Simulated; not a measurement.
# CH₃BSTe: single points with varied inputs, part 2 of 2

Gaussian basis; the settings change from run to run. Earlier steps stand in the parts before.

### 7 B3LYP/def2-SVPD

Options: D4 dispersion.

The input, in.yaml:

```yaml
crystal:
  periodic: [false, false, false]
  atoms:
    - {symbol: Te, position_ang: [-2.043774, 0.677820, -1.078926]}
    - {symbol: B, position_ang: [-0.364825, -0.348748, -0.343901]}
    - {symbol: C, position_ang: [0.931415, -0.333044, 0.471196]}
    - {symbol: S, position_ang: [0.406575, -1.917649, -0.343097]}
    - {symbol: H, position_ang: [-1.613469, 2.113908, -0.369464]}
    - {symbol: H, position_ang: [1.839938, 0.099099, 0.061902]}
    - {symbol: H, position_ang: [0.905438, -0.359485, 1.556691]}
basis:
  gaussian: {orbitals: def2-SVPD}
hamiltonian: {xc: {name: B3LYP}, dispersion: d4}
output: {forces: true}
```

On the command line:

```console
dft run in.yaml --threads 2 --pin off --events-out ev --progress --plain --max-ram 4352MiB
```

The log of the run:

```text
Functional definition: B3LYP
  name "B3LYP"
  cite "Stephens, Devlin, Chabalowski & Frisch, J. Phys. Chem. 98, 11623 (1994) doi:10.1021/j100096a001"
  cite "Becke, Phys. Rev. A 38, 3098 (1988) doi:10.1103/PhysRevA.38.3098"
  cite "Lee, Yang & Parr, Phys. Rev. B 37, 785 (1988) doi:10.1103/PhysRevB.37.785"
  cite "Vosko, Wilk & Nusair, Can. J. Phys. 58, 1200 (1980) doi:10.1139/p80-159"
  parameter a0 = 0.2
  parameter ax = 0.72
  parameter ac = 0.81
  exchange = (1 - a0 - ax)*slater_x + ax*b88_x + a0*exact_x
  correlation = (1 - ac)*vwn_rpa_c + ac*lyp_c
1327 factors; integrals over basis functions are off by at most 1.1e-3 eV
mean field evaluation 1: about -19883.5591 eV, gradient 4.7e1 eV
mean field evaluation 2: about -19872.1559 eV, gradient 7.5e1 eV
mean field evaluation 4: about -19889.2527 eV, gradient 5.5e0 eV
mean field evaluation 8: about -19889.3813 eV, gradient 1.5e-1 eV
mean field evaluation 16: about -19889.3814 eV, gradient 3.7e-5 eV
mean field -19889.38136072 eV, -730.9212834996 hartree, gradient 3.6e-5 eV, S^2 0.000000; 0 other end points of the search recorded, 0 dependent functions left out
the calculation of the forces begins
reference -19889.38165105 eV, -730.9212941691 hartree; 27, 27 occupied and 99, 99 virtual orbitals, 1327 factors
Total energy: -19889.70093908 eV, -730.9330277879 hartree
Atom 0 at    -2.043774     0.677820    -1.078926 Å, force    -0.358032    -0.012342    -0.227485 eV/Å
Atom 1 at    -0.364825    -0.348748    -0.343901 Å, force     0.071267     0.139677     0.086584 eV/Å
Atom 2 at     0.931415    -0.333044     0.471196 Å, force    -0.014739     0.318094     0.088467 eV/Å
Atom 3 at     0.406575    -1.917649    -0.343097 Å, force    -0.001023    -0.793376    -0.243658 eV/Å
Atom 4 at    -1.613469     2.113908    -0.369464 Å, force     0.053302     0.203011     0.095650 eV/Å
Atom 5 at     1.839938     0.099099     0.061902 Å, force     0.236528     0.127593    -0.079111 eV/Å
Atom 6 at     0.905438    -0.359485     1.556691 Å, force     0.012697     0.017344     0.279553 eV/Å
Dipole moment:    -0.003627     0.263183     0.078457 e Å
```

Run time: 3.3 s. Hardware: 2 threads of Arm Neoverse V2, shared host; peak memory 0.3 GiB.

Largest force 0.830 eV/Å, dipole 1.32 D.

### 8 revPBE0/x2c-TZVPPall

Options: charge +1, multiplicity 2, D3(BJ) with three-body dispersion.

Changes to in.yaml since step 7:

```diff
@@ -11,4 +11,6 @@
 basis:
-  gaussian: {orbitals: def2-SVPD}
-hamiltonian: {xc: {name: B3LYP}, dispersion: d4}
+  gaussian: {orbitals: x2c-TZVPPall}
+total_charge: 1
+magnetization: {spin_polarized: true, initial_magnetization: 1}
+hamiltonian: {xc: {name: revPBE0}, dispersion: d3bjatm}
 output: {forces: true}
```

Same command.

The log of the run:

```text
Functional definition: revPBE0
  name "revPBE0"
  cite "Zhang & Yang, Phys. Rev. Lett. 80, 890 (1998) doi:10.1103/PhysRevLett.80.890"
  cite "Adamo & Barone, J. Chem. Phys. 110, 6158 (1999) doi:10.1063/1.478522"
  cite "Perdew, Burke & Ernzerhof, Phys. Rev. Lett. 77, 3865 (1996) doi:10.1103/PhysRevLett.77.3865"
  parameter a = 0.25
  parameter kappa = 1.245
  parameter beta = 0.06672455060314922
  exchange = (1 - a)*pbe_x(kappa = kappa, mu = beta*pi^2/3) + a*exact_x
  correlation = pbe_c(beta = beta)
1437 factors; their error is unknown
mean field evaluation 1: about -197468.3066 eV, gradient 5.7e1 eV
mean field evaluation 2: about -197372.3088 eV, gradient 1.1e2 eV
mean field evaluation 4: about -197484.4403 eV, gradient 1.4e1 eV
mean field evaluation 8: about -197485.4533 eV, gradient 4.8e-1 eV
mean field evaluation 16: about -197485.7929 eV, gradient 8.3e-3 eV
mean field evaluation 32: about -197484.7277 eV, gradient 7.3e0 eV
mean field -197485.79285291 eV, -7257.4690266663 hartree, gradient 4.7e-5 eV, S^2 0.782602; 4 other end points of the search recorded, 0 dependent functions left out
the calculation of the forces begins
reference -197485.79288589 eV, -7257.4690278782 hartree; 41, 40 occupied and 165, 166 virtual orbitals, 1437 factors
Total energy: -197486.18943587 eV, -7257.4836008211 hartree
Relativity: scalar
Atom 0 at    -2.043774     0.677820    -1.078926 Å, force    -0.362047    -0.054699    -0.243004 eV/Å
Atom 1 at    -0.364825    -0.348748    -0.343901 Å, force     0.494867    -0.043482     0.295450 eV/Å
Atom 2 at     0.931415    -0.333044     0.471196 Å, force    -0.181506     0.248080    -0.037310 eV/Å
Atom 3 at     0.406575    -1.917649    -0.343097 Å, force    -0.094946    -0.026107    -0.067122 eV/Å
Atom 4 at    -1.613469     2.113908    -0.369464 Å, force     0.044606     0.091227     0.055847 eV/Å
Atom 5 at     1.839938     0.099099     0.061902 Å, force     0.067494    -0.098498    -0.030973 eV/Å
Atom 6 at     0.905438    -0.359485     1.556691 Å, force     0.031531    -0.116521     0.027111 eV/Å
Dipole moment:     0.274584     0.090340     0.199399 e Å
```

Wall time 16 s (2 threads of Arm Neoverse V2, shared host); peak memory 0.87 GiB.

Largest force 0.578 eV/Å, ⟨S²⟩ 0.783.

### 9 r2SCANh/def2-TZVPD

Options: atoms shaken by 0.03 Å, D3(BJ) dispersion, high accuracy, the search for lower states set to light.

The input, in.yaml:

```yaml
crystal:
  periodic: [false, false, false]
  atoms:
    - {symbol: Te, position_ang: [-1.998756, 0.644154, -1.069430]}
    - {symbol: B, position_ang: [-0.349487, -0.347860, -0.376555]}
    - {symbol: C, position_ang: [0.969803, -0.306762, 0.468564]}
    - {symbol: S, position_ang: [0.403074, -1.881909, -0.344044]}
    - {symbol: H, position_ang: [-1.569075, 2.141527, -0.374016]}
    - {symbol: H, position_ang: [1.831713, 0.060041, 0.071651]}
    - {symbol: H, position_ang: [0.882328, -0.374048, 1.583489]}
basis:
  gaussian: {orbitals: def2-TZVPD}
hamiltonian: {xc: {name: r2SCANh}, dispersion: d3bj}
accuracy: high
scf: {lower_state_search: light}
```

The command is unchanged.

The log of the run:

```text
Warning: the engine holds no damping parameters fitted to this dispersion correction and functional, so the run takes those fitted to r2scanh beside the three-body term, which d3bj leaves out (hamiltonian.dispersion, under Limitations)
Functional definition: r2SCANh
  name "r2SCANh"
  cite "Bursch, Neugebauer, Ehlert & Grimme, J. Chem. Phys. 156, 134105 (2022) doi:10.1063/5.0086040"
  cite "Furness, Kaplan, Ning, Perdew & Sun, J. Phys. Chem. Lett. 11, 8208 (2020) doi:10.1021/acs.jpclett.0c02405"
  cite "Furness, Kaplan, Ning, Perdew & Sun, J. Phys. Chem. Lett. 11, 9248 (2020) doi:10.1021/acs.jpclett.0c03077"
  parent r2scan
  parameter a = 0.1
  parameter k0 = 0.174
  parameter k1 = 0.065
  parameter a1 = 4.9479
  exchange = (1 - a)*r2scan_x(k0 = k0, k1 = k1, a1 = a1) + a*exact_x
  correlation = r2scan_c
3487 factors; integrals over basis functions are off by at most 3.8e-9 eV
mean field evaluation 1: about -19883.4698 eV, gradient 6.0e1 eV
mean field evaluation 2: about -19841.6247 eV, gradient 1.2e2 eV
mean field evaluation 4: about -19892.3202 eV, gradient 9.9e0 eV
mean field evaluation 8: about -19892.5981 eV, gradient 7.5e-1 eV
mean field evaluation 16: about -19892.5996 eV, gradient 1.7e-4 eV
mean field -19892.59961868 eV, -731.0395522980 hartree, gradient 4.6e-8 eV, S^2 0.000000; 0 other end points of the search recorded, 0 dependent functions left out
reference -19892.59962017 eV, -731.0395523528 hartree; 27, 27 occupied and 179, 179 virtual orbitals, 3487 factors
Total energy: -19892.65626297 eV, -731.0416339374 hartree
```

Run time: 27 s. Hardware: 2 threads of Arm Neoverse V2, shared host; peak memory 1.3 GiB.

### 10 B97/x2c-TZVPPall

This run has atoms shaken by 0.15 Å.

The input, in.yaml:

```yaml
crystal:
  periodic: [false, false, false]
  atoms:
    - {symbol: Te, position_ang: [-2.194766, 0.648050, -1.021685]}
    - {symbol: B, position_ang: [-0.428213, -0.724781, -0.288601]}
    - {symbol: C, position_ang: [1.049079, -0.637442, 0.525469]}
    - {symbol: S, position_ang: [0.421486, -2.141161, -0.259758]}
    - {symbol: H, position_ang: [-1.488304, 1.859531, -0.456408]}
    - {symbol: H, position_ang: [1.804029, -0.118451, 0.302833]}
    - {symbol: H, position_ang: [0.854055, -0.466719, 1.337014]}
basis:
  gaussian: {orbitals: x2c-TZVPPall}
hamiltonian: {xc: {name: B97}}
output: {forces: true}
```

Launched as before.

The log of the run:

```text
Functional definition: B97
  name "B97"
  cite "Becke, J. Chem. Phys. 107, 8554 (1997) doi:10.1063/1.475007"
  parameter cx = 0.1943
  parameter cx0 = 0.8094
  parameter cx1 = 0.5073
  parameter cx2 = 0.7481
  parameter css0 = 0.1737
  parameter css1 = 2.3487
  parameter css2 = -2.4868
  parameter cos0 = 0.9454
  parameter cos1 = 0.7471
  parameter cos2 = -4.5961
  exchange = spin_sum(e_x_unif_s*poly(b97_u_x, cx0, cx1, cx2)) + cx*exact_x
  correlation = spin_sum(e_c_pw_same_spin*poly(b97_u_same, css0, css1, css2))
      + integral(e_c_pw_opposite_spin*poly(b97_u_opposite, cos0, cos1, cos2))
1414 factors; their error is unknown
mean field evaluation 1: about -197481.0021 eV, gradient 6.7e1 eV
mean field evaluation 2: about -197453.9170 eV, gradient 1.1e2 eV
mean field evaluation 4: about -197491.4432 eV, gradient 1.2e1 eV
mean field evaluation 8: about -197491.7587 eV, gradient 2.6e-1 eV
mean field evaluation 16: about -197492.0201 eV, gradient 1.1e-3 eV
mean field -197492.02014849 eV, -7257.6978755578 hartree, gradient 2.1e-5 eV, S^2 0.000000; 0 other end points of the search recorded, 0 dependent functions left out
the calculation of the forces begins
reference -197492.02017095 eV, -7257.6978763834 hartree; 41, 41 occupied and 165, 165 virtual orbitals, 1414 factors
Total energy: -197492.02017095 eV, -7257.6978763834 hartree
Relativity: scalar
Atom 0 at    -2.194766     0.648050    -1.021685 Å, force    -0.071172    -4.166364    -0.652175 eV/Å
Atom 1 at    -0.428213    -0.724781    -0.288601 Å, force    -0.706482     3.970064    -0.373505 eV/Å
Atom 2 at     1.049079    -0.637442     0.525469 Å, force    -4.439504    -4.997827   -13.217086 eV/Å
Atom 3 at     0.421486    -2.141161    -0.259758 Å, force     1.289337    -2.905128     0.063430 eV/Å
Atom 4 at    -1.488304     1.859531    -0.456408 Å, force     1.609917     2.809779     1.329184 eV/Å
Atom 5 at     1.804029    -0.118451     0.302833 Å, force     6.073865     3.421262    -3.218092 eV/Å
Atom 6 at     0.854055    -0.466719     1.337014 Å, force    -3.755961     1.868214    16.068244 eV/Å
Dipole moment:     0.040471     0.152223     0.068707 e Å
```

Run time: 11 s. Hardware: 2 threads of Arm Neoverse V2, shared host; peak memory 0.68 GiB.

Largest force 16.607 eV/Å, dipole 0.83 D.

### 11 All runs side by side

```tsv
level	charge	multiplicity	geometry	functions	energy (eV)	time
wB97/def2-SVPD	0	1	shaken, point charge	126	-19876.234	44 s
wB97/def2-TZVPP	0	1	shaken	196	-19892.511	8 s
wB97X-V/def2-TZVP	-1	2	relaxed	167	-19888.905	21 s
HSE06/ANO-RCC-VTZP	0	1	shaken	204	-197481.731	9.5 s
BLYP/STO-3G	0	1	relaxed	49	-194013.049	0.95 s
B3LYP/def2-SVPD	0	1	relaxed	126	-19889.701	3.3 s
revPBE0/x2c-TZVPPall	1	2	relaxed	206	-197486.189	16 s
r2SCANh/def2-TZVPD	0	1	shaken	206	-19892.656	27 s
B97/x2c-TZVPPall	0	1	shaken	206	-197492.020	11 s
```

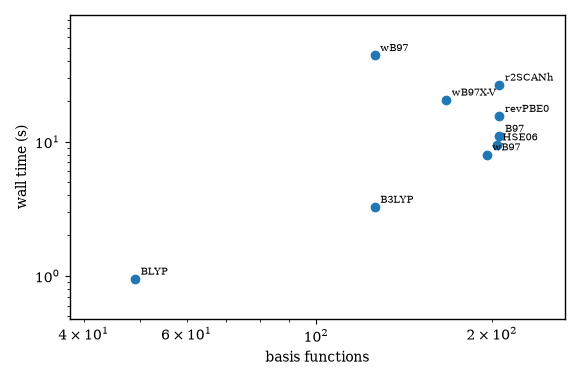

Wall time against the number of basis functions (shared host).

### 12 What came out

The summary covers parts 1 to 2.

```
                                         quantity                 value
                                             runs                     9
                                         quickest   BLYP/STO-3G, 0.95 s
                                          slowest  wB97/def2-SVPD, 44 s
spread of total energies, same state and geometry           174123.3 eV
                  dipole, same state and geometry        1.19 to 1.32 D
```

What this shows: Run time spans a factor of 46, from BLYP/STO-3G to wB97/def2-SVPD. The jobs differ in tasks and options as well as level. Total energies at one charge and spin differ by 174123 eV between levels, so only differences within one level mean anything. Some of these runs are scalar-relativistic and others not, which shifts the totals of all-electron atoms past neon by eV; core potentials, where a basis has them, take the core out of the total altogether. At the PBE0-D4/def2-TZVP geometry and in the same state, runs without warnings or point charges leave forces up to 1.14 eV/Å (BLYP/STO-3G), against 16.6 eV/Å where the atoms were moved.
